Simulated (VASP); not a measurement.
# The band structure of Cu₂O by PBEsol and TB-mBJ

Cuprite (Cu₂O) in the cubic space group Pn3̄m, with a = 4.232 Å. The same cell and path were run with PBEsol and TB-mBJ in VASP. Each set has its zero at its own valence-band top.

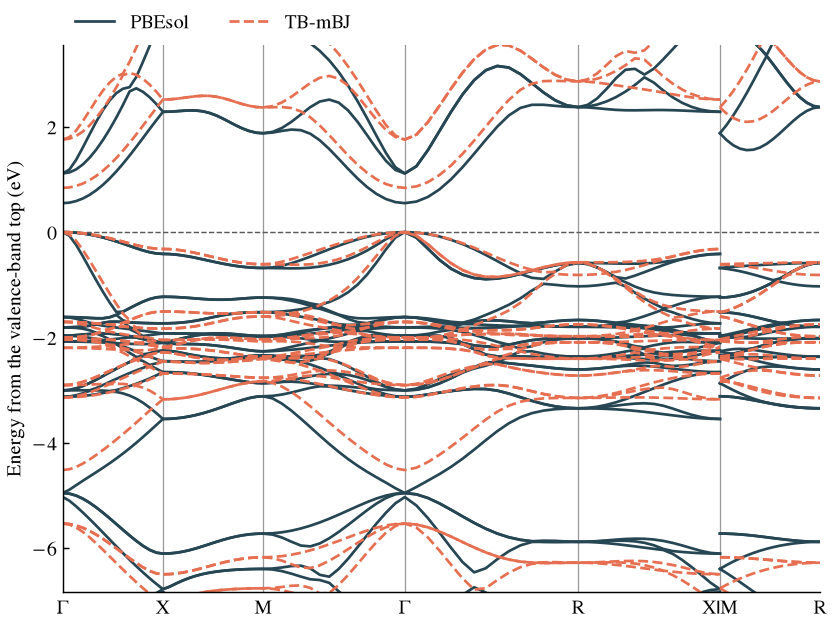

| functional | gap on the path (eV) | smallest vertical gap (eV) | valence top | conduction bottom |
| --- | --- | --- | --- | --- |
| PBEsol | 0.55 | 0.55 | Γ | Γ |
| TB-mBJ | 0.84 | 0.84 | Γ | Γ |

TB-mBJ gives the widest gap on this path, 0.84 eV, and PBEsol the narrowest, 0.55 eV: 0.29 eV apart. Both band edges stay at the same points.

Unless a measurement is named, the values are calculated.

What the underlying runs cost (VASP, SCF and bands, Cu2O, 6 atoms, k-mesh 6×6×6, cutoff 520 eV), all on 4 MPI ranks of AMD EPYC 7R43 (Zen 3), shared host:

| level | wall time |
| --- | --- |
| PBEsol | 62 s |
| TB-mBJ | 2.1 min |
